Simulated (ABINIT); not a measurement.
# GaP: infrared and Raman lines

GaP (space group F4̄3m, No. 216); a = 5.388 Å. Zone-centre modes computed with LDA in ABINIT, at the computed lattice constants. Each line is drawn with a width of 6 cm⁻¹, chosen for the plot; the lines are those of transverse modes, and the longitudinal ones of polar modes lie higher.

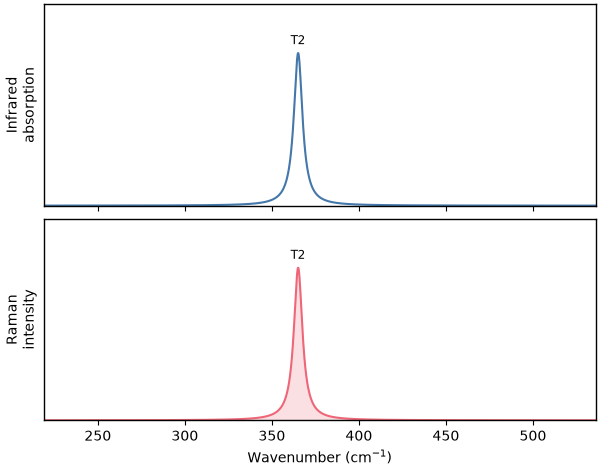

With two atoms in the primitive cell there are 3 optical modes. The two transverse ones lie at 365.1 cm⁻¹; the longitudinal one is lifted by its electric field. The crystal lacks a centre of inversion, which lets a mode appear in both spectra: 365 cm⁻¹. The vibrations raise the dielectric constant from 10.76 (electrons alone) to 12.61. By the Lyddane–Sachs–Teller relation the longitudinal partner of the single infrared mode then lies at 395 cm⁻¹.

Wall times in the study that this comes from, which may hold more runs than are used here (ABINIT, LDA, GaP, 2 atoms, k-mesh 6×6×6, cutoff 36 Ha), on shared hosts:

| run | hardware | wall time |
| --- | --- | --- |
| single point | 4 MPI ranks of Arm Neoverse V1 | 12 s |
| zone-centre linear response | 4 MPI ranks of Arm Neoverse V1 | 18 min |
| zone-centre analysis | 1 thread of Arm Neoverse V1 | 0.76 s |

Each time is that of one step. Some steps read the files of earlier runs, which need not all be listed here.
